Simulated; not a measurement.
# C₃H₈Si: single points with varied inputs

How do the results and run time of C₃H₈Si respond when the settings are drawn wide?

Method: the settings change from run to run; program: unnamed code, Gaussian basis.

## 1. The geometry

The structure was relaxed beforehand with PBE0-D4 in a triple-zeta def2 set.

SMILES `C=CC[SiH3]`, 12 atoms, charge 0, spin multiplicity 1.

Atoms are counted from 1 here; the program's logs count them from 0.

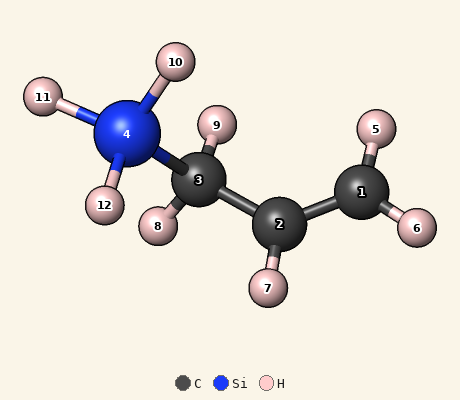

The geometry (carbon dark grey, silicon blue, hydrogen pink); atoms are numbered from 1 in the order of the file.

## 2. PBEsol/6-31G

This run has high accuracy, the search for lower states set to off.

Contents of in.yaml:

```yaml
crystal:
  periodic: [false, false, false]
  atoms:
    - {symbol: C, position_ang: [-1.368634, 1.322854, 0.738395]}
    - {symbol: C, position_ang: [-0.971674, 0.465085, -0.193170]}
    - {symbol: C, position_ang: [-0.226015, -0.799228, 0.058019]}
    - {symbol: Si, position_ang: [1.584823, -0.638719, -0.446293]}
    - {symbol: H, position_ang: [-1.193895, 1.136513, 1.793724]}
    - {symbol: H, position_ang: [-1.882645, 2.240293, 0.478391]}
    - {symbol: H, position_ang: [-1.168193, 0.700894, -1.237648]}
    - {symbol: H, position_ang: [-0.657190, -1.627932, -0.514279]}
    - {symbol: H, position_ang: [-0.265431, -1.075111, 1.116113]}
    - {symbol: H, position_ang: [2.264951, 0.364371, 0.413726]}
    - {symbol: H, position_ang: [2.280701, -1.947661, -0.309227]}
    - {symbol: H, position_ang: [1.680200, -0.196558, -1.863752]}
basis:
  gaussian: {orbitals: 6-31G}
hamiltonian: {xc: {name: PBEsol}}
accuracy: high
scf: {lower_state_search: off}
output: {forces: true}
```

Started as:

```bash
> dft run in.yaml --threads 4 --pin off --events-out ev --progress --plain --max-ram 10444MiB
```

The program printed (excerpt; [...] marks lines left out):

```text
Functional definition: PBEsol
  name "PBEsol"
  cite "Perdew et al., Phys. Rev. Lett. 100, 136406 (2008) doi:10.1103/PhysRevLett.100.136406"
  cite "Perdew, Burke & Ernzerhof, Phys. Rev. Lett. 77, 3865 (1996) doi:10.1103/PhysRevLett.77.3865"
  parent pbesol
[...]
1511 factors; integrals over basis functions are off by at most 3.7e-9 eV
[...]
mean field -11078.27334289 eV, -407.1190362280 hartree, gradient 3.7e-8 eV, S^2 0.000000; 0 other end points of the search recorded, 0 dependent functions left out
[...]
reference -11078.27334626 eV, -407.1190363515 hartree; 20, 20 occupied and 36, 36 virtual orbitals, 1511 factors
Total energy: -11078.27334626 eV, -407.1190363515 hartree
Atom 0 at    -1.368634     1.322854     0.738395 Å, force    -0.220914     0.451713     0.493196 eV/Å
Atom 1 at    -0.971674     0.465085    -0.193170 Å, force     0.278213    -0.522724    -0.435218 eV/Å
Atom 2 at    -0.226015    -0.799228     0.058019 Å, force    -0.397977     0.088446     0.009703 eV/Å
Atom 3 at     1.584823    -0.638719    -0.446293 Å, force     0.202019     0.011193    -0.040149 eV/Å
Atom 4 at    -1.193895     1.136513     1.793724 Å, force     0.050880    -0.042078     0.450956 eV/Å
Atom 5 at    -1.882645     2.240293     0.478391 Å, force    -0.223191     0.400326    -0.049644 eV/Å
Atom 6 at    -1.168193     0.700894    -1.237648 Å, force    -0.070834     0.056956    -0.488093 eV/Å
Atom 7 at    -0.657190    -1.627932    -0.514279 Å, force    -0.177940    -0.368168    -0.208529 eV/Å
Atom 8 at    -0.265431    -1.075111     1.116113 Å, force    -0.031077    -0.120443     0.441745 eV/Å
Atom 9 at     2.264951     0.364371     0.413726 Å, force     0.258015     0.346361     0.286245 eV/Å
Atom 10 at     2.280701    -1.947661    -0.309227 Å, force     0.281696    -0.460273     0.035077 eV/Å
Atom 11 at     1.680200    -0.196558    -1.863752 Å, force     0.051110     0.158690    -0.495289 eV/Å
Dipole moment:    -0.093846    -0.074296     0.008100 e Å
Checks for a lower state left out: stability, starts, cluster_reference, orbital_swaps, neighbouring_geometries, increment
```

Wall time 2.6 s (4 threads of Arm Neoverse N1, shared host).

Largest force 0.735 eV/Å, dipole 0.58 D.

## 3. B97/def2-TZVPP

Options: a grid of angular degree 47.

Changes to in.yaml since step 2:

```diff
@@ -16,6 +16,4 @@
 basis:
-  gaussian: {orbitals: 6-31G}
-hamiltonian: {xc: {name: PBEsol}}
-accuracy: high
-scf: {lower_state_search: off}
+  gaussian: {orbitals: def2-TZVPP, final_grid: {core_spheres: 20, valence_spheres: 16, degree: 47}}
+hamiltonian: {xc: {name: B97}}
 output: {forces: true}
```

Same command.

The program printed (excerpt; [...] marks lines left out):

```text
Functional definition: B97
  name "B97"
  cite "Becke, J. Chem. Phys. 107, 8554 (1997) doi:10.1063/1.475007"
[...]
      + integral(e_c_pw_opposite_spin*poly(b97_u_opposite, cos0, cos1, cos2))
1303 factors; their error is unknown
[...]
mean field -11117.82251558 eV, -408.5724415167 hartree, gradient 2.7e-5 eV, S^2 0.000000; 0 other end points of the search recorded, 0 dependent functions left out
[...]
reference -11117.82254536 eV, -408.5724426111 hartree; 20, 20 occupied and 227, 227 virtual orbitals, 1303 factors
Total energy: -11117.82254536 eV, -408.5724426111 hartree
Atom 0 at    -1.368634     1.322854     0.738395 Å, force    -0.113197     0.224251     0.217026 eV/Å
Atom 1 at    -0.971674     0.465085    -0.193170 Å, force    -0.082200     0.033338    -0.248322 eV/Å
Atom 2 at    -0.226015    -0.799228     0.058019 Å, force     0.052771    -0.225598     0.052774 eV/Å
Atom 3 at     1.584823    -0.638719    -0.446293 Å, force     0.192947    -0.011103    -0.050113 eV/Å
Atom 4 at    -1.193895     1.136513     1.793724 Å, force    -0.009383     0.014170     0.015466 eV/Å
Atom 5 at    -1.882645     2.240293     0.478391 Å, force    -0.008578     0.019612     0.010145 eV/Å
Atom 6 at    -1.168193     0.700894    -1.237648 Å, force    -0.008254     0.003404    -0.014513 eV/Å
Atom 7 at    -0.657190    -1.627932    -0.514279 Å, force    -0.018403    -0.030350    -0.006560 eV/Å
Atom 8 at    -0.265431    -1.075111     1.116113 Å, force    -0.010078    -0.021582     0.022273 eV/Å
Atom 9 at     2.264951     0.364371     0.413726 Å, force    -0.001447    -0.018236    -0.015901 eV/Å
Atom 10 at     2.280701    -1.947661    -0.309227 Å, force    -0.001935     0.020814    -0.003638 eV/Å
Atom 11 at     1.680200    -0.196558    -1.863752 Å, force     0.007759    -0.008719     0.021363 eV/Å
Dipole moment:    -0.089777    -0.078629     0.010718 e Å
```

Run time: 8 s. Hardware: 4 threads of Arm Neoverse N1, shared host; peak memory 0.66 GiB.

Largest force 0.332 eV/Å, dipole 0.58 D.

## 4. HSE06/def2-SVPD

Options: charge +1, multiplicity 2, D3(BJ) dispersion.

Changes to in.yaml since step 3:

```diff
@@ -16,4 +16,6 @@
 basis:
-  gaussian: {orbitals: def2-TZVPP, final_grid: {core_spheres: 20, valence_spheres: 16, degree: 47}}
-hamiltonian: {xc: {name: B97}}
+  gaussian: {orbitals: def2-SVPD}
+total_charge: 1
+magnetization: {spin_polarized: true, initial_magnetization: 1}
+hamiltonian: {xc: {name: HSE06}, dispersion: d3bj}
 output: {forces: true}
```

The command is unchanged.

The program printed:

```text
Functional definition: HSE06
  name "HSE06"
  cite "Heyd, Scuseria & Ernzerhof, J. Chem. Phys. 118, 8207 (2003) doi:10.1063/1.1564060"
  cite "Krukau, Vydrov, Izmaylov & Scuseria, J. Chem. Phys. 125, 224106 (2006) doi:10.1063/1.2404663"
  cite "Heyd & Scuseria, J. Chem. Phys. 120, 7274 (2004) doi:10.1063/1.1668634"
  cite "Ernzerhof & Perdew, J. Chem. Phys. 109, 3313 (1998) doi:10.1063/1.476928"
  cite "Perdew, Burke & Ernzerhof, Phys. Rev. Lett. 77, 3865 (1996) doi:10.1103/PhysRevLett.77.3865"
  parent pbe
  parameter a = 0.25
  parameter omega = 0.11/bohr
  # The whole range is PBE's own exchange, as in plane waves. The composition of these papers is wPBEh.
  exchange = pbe_x - a*pbe_x_sr(omega) + a*exact_x_sr(omega)
  correlation = pbe_c
1264 factors; their error is unknown
193 factors; integrals over basis functions are off by at most 3.2e-7 eV
mean field evaluation 1: about -11079.7006 eV, gradient 5.1e1 eV
mean field evaluation 2: about -11012.5344 eV, gradient 1.1e2 eV
mean field evaluation 4: about -11094.1995 eV, gradient 1.9e1 eV
mean field evaluation 8: about -11096.6437 eV, gradient 4.3e-1 eV
mean field evaluation 16: about -11096.6803 eV, gradient 6.4e-4 eV
mean field -11096.68025716 eV, -407.7954778507 hartree, gradient 2.4e-5 eV, S^2 0.754983; 0 other end points of the search recorded, 0 dependent functions left out
the calculation of the forces begins
reference -11096.68030255 eV, -407.7954795186 hartree; 20, 19 occupied and 128, 129 virtual orbitals, 1264 factors
Total energy: -11096.84061105 eV, -407.8013707475 hartree
Atom 0 at    -1.368634     1.322854     0.738395 Å, force    -0.905723     2.351610     2.790446 eV/Å
Atom 1 at    -0.971674     0.465085    -0.193170 Å, force     2.405934    -4.118742    -2.719841 eV/Å
Atom 2 at    -0.226015    -0.799228     0.058019 Å, force    -3.014864     1.445270     0.782717 eV/Å
Atom 3 at     1.584823    -0.638719    -0.446293 Å, force     2.255100     0.270504    -0.782943 eV/Å
Atom 4 at    -1.193895     1.136513     1.793724 Å, force     0.097629    -0.004870     0.318080 eV/Å
Atom 5 at    -1.882645     2.240293     0.478391 Å, force    -0.280932     0.257423    -0.081762 eV/Å
Atom 6 at    -1.168193     0.700894    -1.237648 Å, force    -0.119806     0.033685    -0.298748 eV/Å
Atom 7 at    -0.657190    -1.627932    -0.514279 Å, force     0.266129    -0.183849    -0.649887 eV/Å
Atom 8 at    -0.265431    -1.075111     1.116113 Å, force     0.267350     0.025010     0.316377 eV/Å
Atom 9 at     2.264951     0.364371     0.413726 Å, force    -0.275512     0.068064     0.152223 eV/Å
Atom 10 at     2.280701    -1.947661    -0.309227 Å, force    -0.391035    -0.176017     0.168814 eV/Å
Atom 11 at     1.680200    -0.196558    -1.863752 Å, force    -0.304271     0.031912     0.004525 eV/Å
Dipole moment:    -0.656735     0.291099     0.196479 e Å
```

It took 6 s on 4 threads of Arm Neoverse N1, shared host; peak memory 0.45 GiB.

Largest force 5.491 eV/Å, ⟨S²⟩ 0.755.

## 5. CCSD/cc-pVTZ-DK

Options: a grid of angular degree 47, 4 DIIS vectors, the search for lower states set to off.

Changes to in.yaml since step 4:

```diff
@@ -16,6 +16,5 @@
 basis:
-  gaussian: {orbitals: def2-SVPD}
-total_charge: 1
-magnetization: {spin_polarized: true, initial_magnetization: 1}
-hamiltonian: {xc: {name: HSE06}, dispersion: d3bj}
-output: {forces: true}
+  gaussian: {orbitals: cc-pVTZ-DK, final_grid: {core_spheres: 20, valence_spheres: 16, degree: 47}}
+hamiltonian: {xc: {name: HF}}
+correlation: {method: ccsd, diis_vectors: 4}
+scf: {lower_state_search: off}
```

The command is unchanged.

The program printed (excerpt; [...] marks lines left out):

```text
Functional definition: HF
  name "HF"
  cite "Fock, Z. Phys. 61, 126 (1930) doi:10.1007/BF01340294"
  parent pbe
[...]
1322 factors; integrals over basis functions are off by at most 1.0e-3 eV
[...]
mean field -11098.68064947 eV, -407.8689909121 hartree, gradient 2.0e-6 eV, S^2 0.000000; 0 other end points of the search recorded, 0 dependent functions left out
8 core orbitals not correlated: weight in the atoms' cores, before any rotation towards them, 1.000 or more for the frozen orbitals, at most 0.000 for the correlated occupied ones
reference -11098.68064947 eV, -407.8689909121 hartree; 12, 12 occupied and 216, 216 virtual orbitals, 1322 factors
second order -17.22851502 eV of doubles, -0.00000000 eV of singles
cycle   1  -18.04068513 eV  change   -8.1e-1 eV  update   9.1e-2
[...]
cycle  10  -18.62907609 eV  change   -1.7e-5 eV  update   6.9e-6
Total energy: -11117.30972556 eV, -408.5535968313 hartree
Relativity: scalar
Checks for a lower state left out: stability, starts, cluster_reference, orbital_swaps, neighbouring_geometries, increment
```

Run time: 45 s. Hardware: 4 threads of Arm Neoverse N1, shared host; peak memory 4.2 GiB.

T1 0.011.

## 6. BHLYP/def2-TZVPD

Options: D3(BJ) dispersion, high accuracy, the search for lower states set to light.

Changes to in.yaml since step 5:

```diff
@@ -16,5 +16,6 @@
 basis:
-  gaussian: {orbitals: cc-pVTZ-DK, final_grid: {core_spheres: 20, valence_spheres: 16, degree: 47}}
-hamiltonian: {xc: {name: HF}}
-correlation: {method: ccsd, diis_vectors: 4}
-scf: {lower_state_search: off}
+  gaussian: {orbitals: def2-TZVPD}
+hamiltonian: {xc: {name: BHLYP}, dispersion: d3bj}
+accuracy: high
+scf: {lower_state_search: light}
+output: {forces: true}
```

Same command.

The program printed (excerpt; [...] marks lines left out):

```text
Functional definition: BHLYP
  name "BHLYP"
  cite "Becke, J. Chem. Phys. 98, 1372 (1993) doi:10.1063/1.464304"
  cite "Becke, Phys. Rev. A 38, 3098 (1988) doi:10.1103/PhysRevA.38.3098"
  cite "Lee, Yang & Parr, Phys. Rev. B 37, 785 (1988) doi:10.1103/PhysRevB.37.785"
[...]
3846 factors; integrals over basis functions are off by at most 4.0e-9 eV
[...]
mean field -11117.80678146 eV, -408.5718632984 hartree, gradient 5.4e-8 eV, S^2 0.000000; 0 other end points of the search recorded, 0 dependent functions left out
[...]
reference -11117.80681548 eV, -408.5718645488 hartree; 20, 20 occupied and 206, 206 virtual orbitals, 3846 factors
Total energy: -11118.13567820 eV, -408.5839500309 hartree
Atom 0 at    -1.368634     1.322854     0.738395 Å, force     0.069763    -0.149157    -0.163841 eV/Å
Atom 1 at    -0.971674     0.465085    -0.193170 Å, force    -0.227465     0.356539     0.097233 eV/Å
Atom 2 at    -0.226015    -0.799228     0.058019 Å, force     0.038268    -0.201118     0.065204 eV/Å
Atom 3 at     1.584823    -0.638719    -0.446293 Å, force     0.145501     0.007181    -0.032425 eV/Å
Atom 4 at    -1.193895     1.136513     1.793724 Å, force    -0.053792     0.051226    -0.321182 eV/Å
Atom 5 at    -1.882645     2.240293     0.478391 Å, force     0.157846    -0.274250     0.075708 eV/Å
Atom 6 at    -1.168193     0.700894    -1.237648 Å, force     0.055565    -0.064820     0.327126 eV/Å
Atom 7 at    -0.657190    -1.627932    -0.514279 Å, force     0.087549     0.226776     0.161696 eV/Å
Atom 8 at    -0.265431    -1.075111     1.116113 Å, force    -0.007169     0.074506    -0.285084 eV/Å
Atom 9 at     2.264951     0.364371     0.413726 Å, force    -0.118599    -0.172476    -0.144033 eV/Å
Atom 10 at     2.280701    -1.947661    -0.309227 Å, force    -0.124148     0.220108    -0.019673 eV/Å
Atom 11 at     1.680200    -0.196558    -1.863752 Å, force    -0.023318    -0.074515     0.239271 eV/Å
Dipole moment:    -0.081119    -0.079806     0.009642 e Å
```

Run time: 27 s. Hardware: 4 threads of Arm Neoverse N1, shared host; peak memory 1.5 GiB.

Largest force 0.434 eV/Å, dipole 0.55 D.

[end of part 1 of 2]
